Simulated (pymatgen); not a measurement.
# Powder pattern of Al₂Cu

Al₂Cu is tetragonal, space group I4/mcm (No. 140). The X-ray powder pattern was calculated from the crystal structure from 1° to 40° for Mo Kα radiation (0.7107 Å) (kinematic theory, neutral, spherical atoms, the atoms at rest). Lines under 2 % of the strongest are left out.

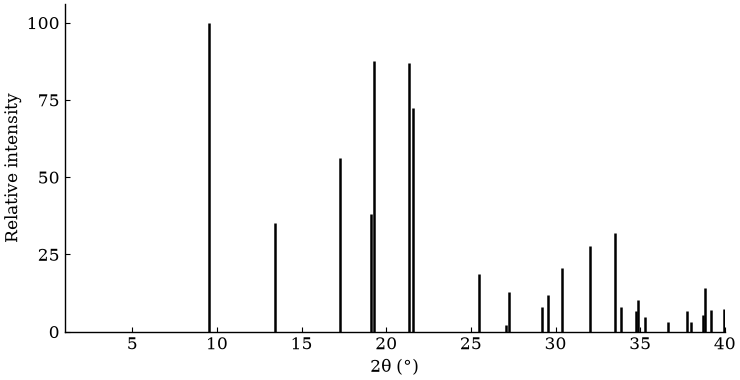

**What d belongs to the highest line, at 2θ = 9.50°?** d = λ / (2 sin θ) = 0.7107 / (2 × sin 4.750°) = 4.291 Å; the planes are (110).

**Where would the line at 21.35° stand with Co Kα radiation (1.79026 Å)?** The spacing stays at 1.919 Å, so sin θ = 1.79026 / (2 × 1.919) = 0.4665 and 2θ = 55.6°.

**(110) stands at 9.50° and (004) at 33.89°. What are a and c of this tetragonal cell?** (110) gives a = d√(h² + k²) = 4.290 × 1.414 = 6.07 Å; (004) gives c = 4d = 4 × 1.219 = 4.88 Å.

Cost of the run (pymatgen, X-ray powder pattern, Al2Cu): 1.2 s of wall time on 1 thread of Arm Neoverse V2, shared host.
